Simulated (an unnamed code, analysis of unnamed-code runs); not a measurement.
# BN (P6_3/mmc): V_B, q = −1, part 2 of 2

One charge state (−1) of a vacancy in BN (P6_3/mmc), run in a cell of 96 host atoms with 1 B taken out.

unnamed code; plane-wave PAW DFT, PBE; relaxation and single points of a defect supercell at fixed charge in a uniform background.

So far: Set-up; Relaxation, PBE.

**3. Single point**

Level of this step: plane-wave PAW DFT, PBE; single point of a charged defect supercell on the structure relaxed with PBE (unnamed code).

This run also reports how far each state near the gap is spread, and the spin density at the nuclei.

Input file qm1_M2.point/input.yaml:

```yaml
crystal:
  checkpoint: "../qm1_M2.relax_smeared.run"
  host: checkpoint
total_charge: -1
basis:
  ecutwfc: 420
  xc_grid: 2
hamiltonian:
  xc: pbe
kpoints:
  mp_grid: { grid: [1, 1, 1] }
magnetization:
  spin_polarized: true
  initial_magnetization: 2
  spin_locking: { lock_magnetization: hard }
scf:
  occupations: { method: fermi_dirac, width: 0.01 }
  max_iter: 100
output:
  forces: true
  eigenvalues: true
  charged_corrections:
    epsilon: [4.73, 4.73, 2.68]
    static_epsilon: [6.51, 6.51, 3.11]
    defect_position: [0.5, 0.666667, 0.375]
  eigenstates: { localisation: true }
  populations: true
  efg: {}
  band_densities: [{ bands: [v1, v1] }, { bands: [c1, c1] }]
  write_density: true
  write_potential: true
  volumetric_format: npy
  elf: true
checkpoint:
  read: "../qm1_M2.relax_smeared.run"
  write: "../qm1_M2.point.run"
  compress: false
  write_wavefunctions: false
  write_every: 100000
```

Run with:

```console
dft run input.yaml --threads 4 --pin off --max-ram 7536MiB --backend cpu --events-out ev --progress --plain --runs-dir out
```

Numbers of over 12 decimals in the logs are rounded to 6 here.

The program printed:

```text
[...]
crystal.checkpoint: the structure is that of <dir>, a `relax` run, at its step 5: its result, under pbe at a charge of -1 e; 95 atoms read, 0 with a starting moment; crystal.structure_sha256 for this input is
[...]
Crystal: 95 atoms, lattice volume = 868.061 Å³
Basis set: ecut = 420 eV, 17007 PW (Γ), exchange–correlation on 120×120×180 points (8 copies of the dense FFT grid, shifted against one another)
Bands: 287, of which v1, the nominal top of the filled ones, is band 191 counted from 1 (190 counted from 0)
Symmetry: 1 space group operations
[...]
k-points: 1
[...]
Stability of the state it starts from, as read at its close in the collinear treatment: not read negative (Ritz values of 1 − χ₀K, real part plus size of imaginary part, from 0.94 to 1.2, by its mixing steps under no symmetry); [...]
Starting moments: Σ|m| = 2 μB on 95 of 95 sites; this step starts from the density that it was given
[...]
SCF iter   1: F=—  HF=-25861.423519 eV  |F-HF|=—  |Δ(HF+E_count)|=         —  Δρ=1.22e-6 (↑1.13e-6 ↓1.22e-6)  dr2=4.40e-8  dr2_m=1.14e-9  M=2.000 μB ∫|m|=2.198 μB  β_m=0.30  ethr=3.64e-11  ⟨swp⟩=4.0  Hψ=1359  notcnv=0
[...]
SCF iter   2: F=-25861.423519 eV  HF=-25861.423519 eV  |F-HF|=4.26e-9  |Δ(HF+E_count)|=  4.73e-11  Δρ=7.22e-7 (↑6.81e-7 ↓7.22e-7)  dr2=1.48e-8  dr2_m=5.90e-10  M=2.000 μB ∫|m|=2.198 μB  ethr=1.15e-11  ⟨swp⟩=7.5  Hψ=2449  notcnv=0
SCF 1 converged in 2 iterations: F = -25861.423519 eV  dr2 = 1.48e-8
[...]
SCF converged after 2 iterations
[...]
Magnetization: 2.0000 μB (192.0000 up, 190.0000 down)
Absolute magnetization: 2.2008 μB (∫|ρ↑−ρ↓|, with the PAW one-centre terms)
[...]
Per-site moments (μB) at R_I (Å): [(-3.914183924707053e-5, 0.595831), (-3.917813538184795e-5, 0.595830), (-3.9314098393291084e-5, 0.595828), [... 92 left out ...]
Free energy (F): -25861.423519 eV
[...]
Internal energy: -25861.423519 eV  (E = F + TS)
E sigma→0 (E₀):  -25861.423519 eV
Fermi energy:    6.336985 (↑ 7.115748, ↓ 6.336548) eV
[...]
--- Forces (eV/Å), atoms counted from 1 ---
  atom   1  B      0.00000703    -0.00005630    -0.00017519
  atom   2  B      0.00023505    -0.00016866    -0.00009434
  [... 3 atoms left out ...]
  atom   6  B     -0.00013098     0.00018037     0.00022984
  [... 22 atoms left out ...]
  atom  29  B     -0.00062001     0.00031489    -0.00002795
  atom  30  B     -0.00028012    -0.00196582     0.00002103
  [... 4 atoms left out ...]
  atom  35  N      0.00157395     0.00094292     0.00050535
  atom  36  N      0.00006881     0.00077905     0.00009887
  [... 16 atoms left out ...]
  atom  53  B      0.00170541     0.00084994     0.00001024
  [... 22 atoms left out ...]
  atom  76  B     -0.00052315    -0.00085502     0.00025556
  atom  77  B     -0.00113939     0.00026494    -0.00066315
  [... 3 atoms left out ...]
  atom  81  N     -0.00118460     0.00098431     0.00156900
  atom  82  N      0.00063026    -0.00012412     0.00133688
  [... 13 atoms left out ...]
  max |Σ_I F_I| component: 1.66e-5 eV/Å
--- PAW observables at the nuclei: V_zz in 10²¹ V/m², potentials from the cell's mean, atoms counted from 1 ---
  [... 10 lines on atoms farther from the defect left out ...]
  atom   6  B  V_zz =    +2.766170   η = 0.2701   by run symmetry: allowed
            electrostatic potential = -323.069863 V   contact ρ = 486.929457 e/Å³   contact ρ_s (e/Å³): all electrons +0.033530, valence +0.028586
  [... 44 lines on atoms farther from the defect left out ...]
  atom  29  B  V_zz =    +2.766097   η = 0.2702   by run symmetry: allowed
[...]
atom  30  B  V_zz =    +2.766115   η = 0.2703   by run symmetry: allowed
[...]
atom  35  N  V_zz =    -1.037079   η = 0.3632   by run symmetry: allowed
[...]
atom  36  N  V_zz =    +3.307948   η = 0.2493   by run symmetry: allowed
[...]
atom  53  B  V_zz =    +2.766183   η = 0.2702   by run symmetry: allowed
[...]
atom  76  B  V_zz =    +2.766118   η = 0.2702   by run symmetry: allowed
[...]
atom  77  B  V_zz =    +2.766142   η = 0.2702   by run symmetry: allowed
[...]
atom  81  N  V_zz =    +3.305397   η = 0.2489   by run symmetry: allowed
[...]
atom  82  N  V_zz =    +3.307495   η = 0.2493   by run symmetry: allowed
[...]
F Makov-Payne    = n/a  (the rows are of the electrons' constant alone; dft place-levels tells what screens the charge)
[...]
--- Band table (eV) ---
[...]
--- Löwdin populations: 95 sites ---
  site symbol       q [e]    m [muB]
     0      B      2.5926    -0.0002
     1      B      2.5926    -0.0002
  [... 3 atoms left out ...]
     5      B      2.6476    -0.0195
  [... 22 atoms left out ...]
    28      B      2.6476    -0.0196
    29      B      2.6476    -0.0195
  [... 4 atoms left out ...]
    34      N      5.3654     0.0205
    35      N      5.2995     0.6038
  [... 16 atoms left out ...]
    52      B      2.6476    -0.0195
  [... 22 atoms left out ...]
    75      B      2.6476    -0.0195
    76      B      2.6476    -0.0195
  [... 3 atoms left out ...]
    80      N      5.2996     0.6036
    81      N      5.2996     0.6037
  [... 13 atoms left out ...]
  spilling = 0.007537 (of n_electrons = 382.000000)
--- Band densities, each state counted as filled ---
  window                                       electrons  max residual (eV)  cut levels
  bands: [v1, v1]                    1.000000 + 1.000000             5.9e-5           2
  bands: [c1, c1]                    1.000000 + 1.000000             5.9e-5           2
```

Run time: 15 s. Hardware: 4 threads of Intel Xeon Platinum 8488C (Sapphire Rapids), shared host; peak memory 1.6 GiB.

From eigenstates.tsv, first k-point; energies on the run's zero. The participation number counts the atoms that a state is spread over, of 95; bands count from 0.

```csv
spin,band,energy (eV),occupation,participation,largest share on,share
down,184,4.632,1.00,11.1,N83,0.19
down,185,4.632,1.00,11.1,N12,0.18
down,186,4.649,1.00,12.5,N36,0.15
down,187,5.000,1.00,10.8,N58,0.13
down,188,5.589,1.00,8.7,N81,0.23
down,189,5.589,1.00,8.7,N82,0.26
down,190,7.084,0.00,3.8,N82,0.38
down,191,7.084,0.00,3.8,N36,0.47
down,192,8.668,0.00,27.2,B40,0.08
down,193,8.669,0.00,25.6,B41,0.09
down,194,8.677,0.00,22.9,B87,0.11
up,186,4.571,1.00,11.9,N12,0.18
up,187,4.849,1.00,10.9,N58,0.14
up,188,5.406,1.00,9.4,N81,0.19
up,189,5.406,1.00,9.3,N82,0.24
up,190,5.565,1.00,4.6,N36,0.36
up,191,5.565,1.00,4.6,N81,0.42
up,192,8.668,0.00,27.1,B40,0.08
up,193,8.669,0.00,25.4,B41,0.09
up,194,8.676,0.00,23.0,B87,0.11
up,195,8.847,0.00,12.3,B66,0.10
up,196,8.851,0.00,12.2,B16,0.14
```

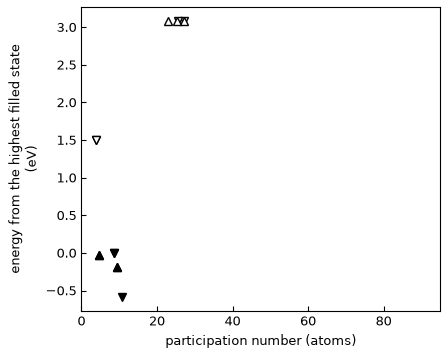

States next to the filling edge at the first k-point: energy against spread. Filled marks are occupied, open marks empty; triangles up and down are the spins.

Under PBE at the zone centre alone, the highest filled state is spin down, spread over 9 of 95 atoms, and the lowest empty one, 1.50 eV above it, is spin down, spread over 4 of 95 atoms.

Valence electrons by atom (Löwdin), nearest atoms first, with the excess over far atoms of the same element, which can also hold differences between inequivalent host sites (the log counts sites from 0):

| atom | distance from the centre (Å) | electrons | excess |
| --- | --- | --- | --- |
| N81 | 1.50 | 5.300 | -0.057 |
| N36 | 1.51 | 5.300 | -0.057 |
| N82 | 1.51 | 5.300 | -0.057 |
| B30 | 2.48 | 2.648 | 0.056 |
| B53 | 2.48 | 2.648 | 0.056 |
| B29 | 2.48 | 2.648 | 0.056 |
| B77 | 2.48 | 2.648 | 0.056 |
| B6 | 2.49 | 2.648 | 0.056 |

The largest moments in the atoms' spheres: N36 0.31, N82 0.31, N81 0.31, N11 0.03, N10 0.03, N83 0.03 μB.

Contact couplings A = (2/3) μ0 ge μB gN μN ρs / (2S h), for each element's most abundant magnetic isotope:

| atom | isotope | distance from the centre (Å) | contact spin density (e/Å³) | A (MHz) |
| --- | --- | --- | --- | --- |
| N81 | 14N | 1.50 | 1.97 | 47.2 |
| N82 | 14N | 1.51 | 1.97 | 47.2 |
| N36 | 14N | 1.51 | 1.97 | 47.1 |
| B5 | 11B | 5.00 | -0.0369 | -3.9 |
| B54 | 11B | 5.00 | -0.0369 | -3.9 |
| N11 | 14N | 3.83 | 0.159 | 3.8 |
| N10 | 14N | 3.82 | 0.159 | 3.8 |
| N34 | 14N | 3.83 | 0.159 | 3.8 |
| N83 | 14N | 3.83 | 0.159 | 3.8 |
| N12 | 14N | 3.82 | 0.159 | 3.8 |

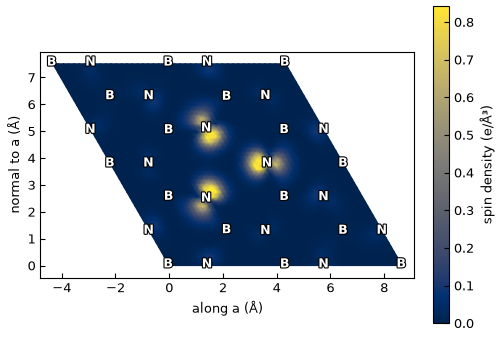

Spin density in the ab plane at fractional z = 0.375, through the centre, with atoms of B and N within 0.45 Å of it.

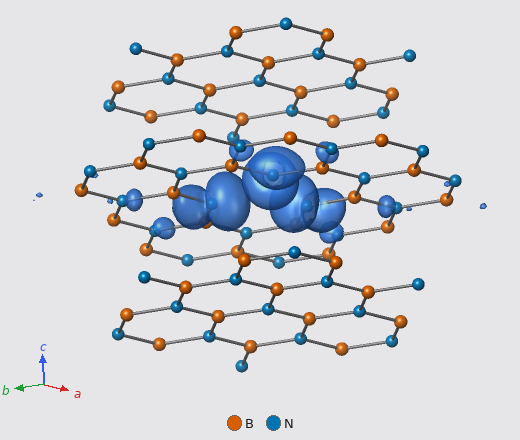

Surface of spin density = 0.049 e/Å³, which holds about 70 % of the integral of its size. Atoms within 5.5 Å of the centre are drawn.

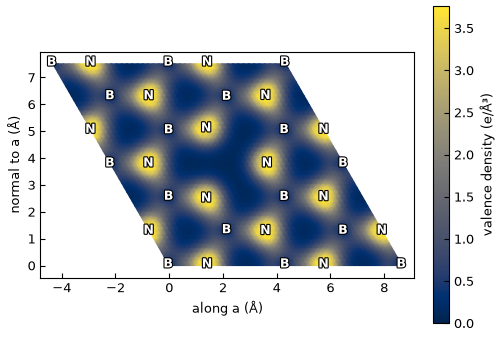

Valence density in the ab plane at fractional z = 0.375, through the centre, with atoms of B and N within 0.45 Å of it. It is the smooth field of the valence electrons, not physical close to the nuclei.

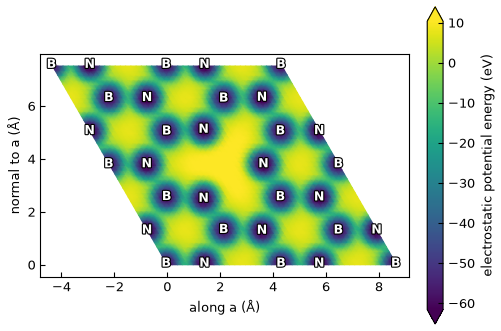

Electrostatic potential energy in the ab plane at fractional z = 0.375, through the centre, with atoms of B and N within 0.45 Å of it. With pseudopotentials it is smooth inside the atoms' cores, unlike the true potential.

From the caveats of place-levels on the PBE run of this state at the zone centre alone, each cut to its opening words:

- charge −1 (2 μB): it parts from the run at its places by a charge that spreads by about 1.5 Å along one vector (1.3 Å or more is wide), by the spins about the atoms, where the [...]
- charge −1 (2 μB): its only k-point is the zone centre, where a defect's energies can be off by tenths of an eV or more
- charge −1 (2 μB): the far atoms show a dipole or second moment of the defect's charge, for which the correction takes or leaves out 0.084 eV: further moments aren't read, and [...]

**4. What came out**

| Property | Result |
| --- | --- |
| charge | −1 |
| total moment | 2.00 μB, locked in the input |
| energy gained in the first finished relaxation of this state as set up | 5.07 eV, from the randomly displaced start |
| largest displacement from the ideal sites | 0.06 Å |
| atoms nearest to the centre | N 1.50, N 1.51, N 1.51, B 2.48, B 2.48, B 2.48, B 2.48, B 2.49, B 2.49 Å |
| highest filled state at the first k-point | spin down, spread over 9 of 95 atoms |
| lowest empty state at the first k-point | 1.50 eV above it, spin down, spread over 4 of 95 atoms |
| largest contact hyperfine coupling | 47 MHz (14N, N81) |

**Reading.** At charge −1 the cell relaxes by 5.07 eV from its start (a figure that depends in part on that start) in its first finished relaxation; after the last one (PBE) atoms stand up to 0.06 Å from the ideal sites; at the first k-point the highest filled state is spread over 9 of 95 atoms and the lowest empty one lies 1.50 eV above it. place-levels (PBE) holds charge −1 at 2 μB. The energy fell by 5.065 eV from the randomly displaced start; against the sites as typed, N82 ends farthest off, by 0.06 Å, once the mean shift is taken out. Against a neutral run at the same places, place-levels reads the difference in charge as wide (1.46 Å where it is widest against the cell, wide from 1.30 Å); the carrier so read can be that of either run. Keep in mind: sampling at the zone centre alone can move energies of charged and open-shell states by tenths of an eV or more in cells of this size; the images are only 8.7 Å apart; PBE makes the gap too small and tends to spread out bound carriers.

[Logs are printed without paths, hosts, clocks, repeated set-up lines and the standing remarks that a program may print on its own settings, such as how far it seeks lower states.]

[Hosts, paths, dates, database ids (printed as entryN), source tags and the programs' standing remarks are cut or masked in the printed files.]

[A defect's name tells the site on which it was built; relaxed atoms can leave that site.]

[For some hosts the program warned that the k-mesh of the response run may be too coarse for force constants and the static dielectric constant; such warnings are not shown here.]
